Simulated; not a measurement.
# Relaxation around Sr on the Cd site in SrCd₂P₂

Sr on the Cd site in SrCd₂P₂, a crystal with space group P3̄m1: neutral, in a supercell of 40 atoms. The atoms were relaxed with PBEsol.

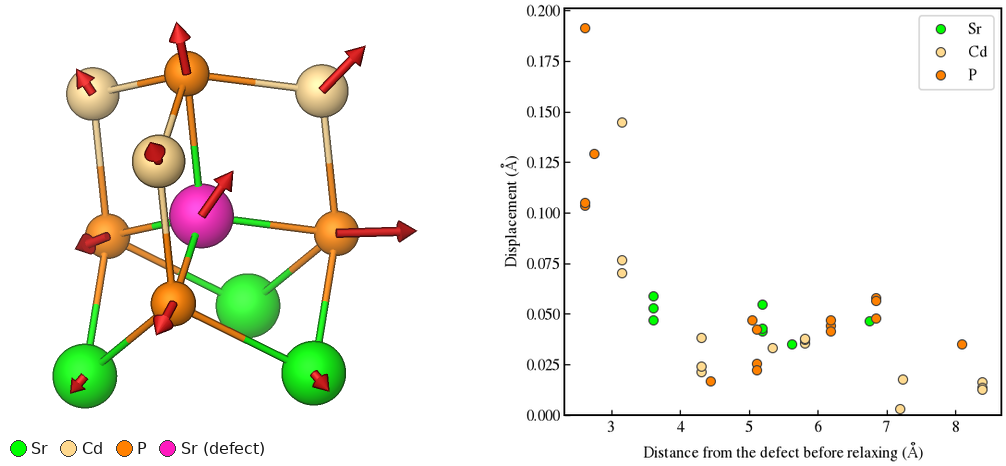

Left: the surroundings of the defect before relaxing, with arrows 8 times as long as the displacements. Right: how far each other atom moves.

The nearest neighbours of the Sr atom are four P. Their distance from it grows from 2.65 to 2.78 Å on average. Sr itself leaves the site's centre by 0.13 Å. The largest displacement of another atom is 0.19 Å; beyond 4.3 Å, half the shortest distance between a defect and its periodic image, no atom moves by more than 0.06 Å.

Run time: 41 s on 4 threads of Intel Xeon Platinum 8488C (Sapphire Rapids), shared host (relaxation of atoms, PBEsol, Sr9Cd15P16, 40 atoms, k-mesh 1×1×1, cutoff 420 eV).
